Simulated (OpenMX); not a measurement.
```yaml
crystal:
  lattice:
    - [6.25693, 0.00000, 0.00000]
    - [0.00000, 6.25693, 0.00000]
    - [0.00000, 0.00000, 6.25693]
  atoms:
    - { symbol: Cs, position: [0.00000, 0.00000, 0.00000] }
    - { symbol: Cs, position: [0.50000, 0.50000, 0.50000] }
```

Space group Im-3m; a structure from a database of computed crystals, not necessarily the ambient phase; spin-polarised.

Theory: OpenMX Kohn-Sham DFT of a periodic cell, LDA-PW92, OpenMX 2013 LDA set (OpenMX 3.8.5).

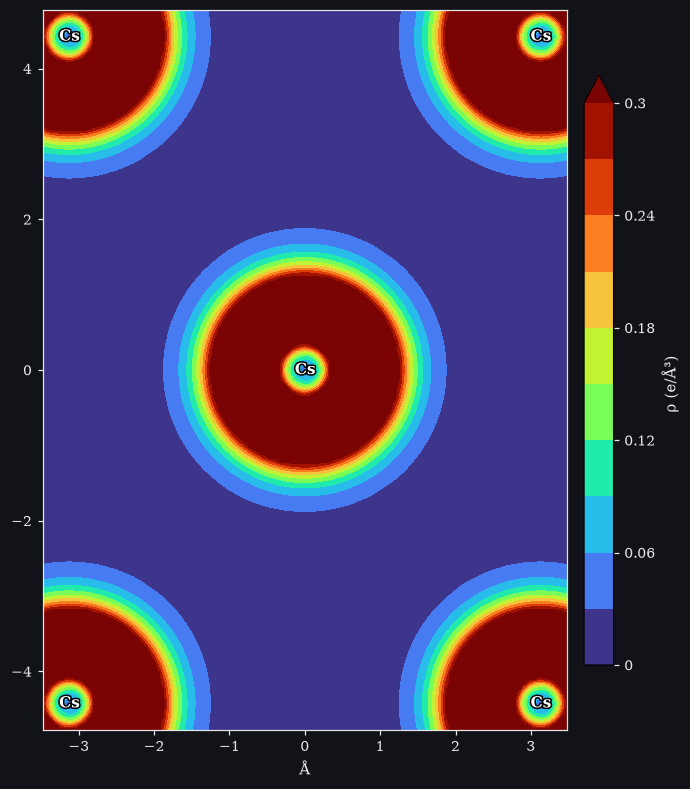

Cs. Valence electron density on the (011) plane of the conventional cell.

Core electrons are replaced by pseudopotentials, and the valence fields are smoothed inside the atomic spheres.

Question: Interpret the plot.

Answer:
- The section cuts through Cs sites.
- Cs–Cs (5.42 Å): ρ is about 0.01 e/Å³ halfway.
- Between the atoms the lowest density in this plane is 0.009 e/Å³.

The OpenMX run behind this took 88 s (wall time) on one thread of Arm Neoverse V1. The host was shared, so the time is rough.
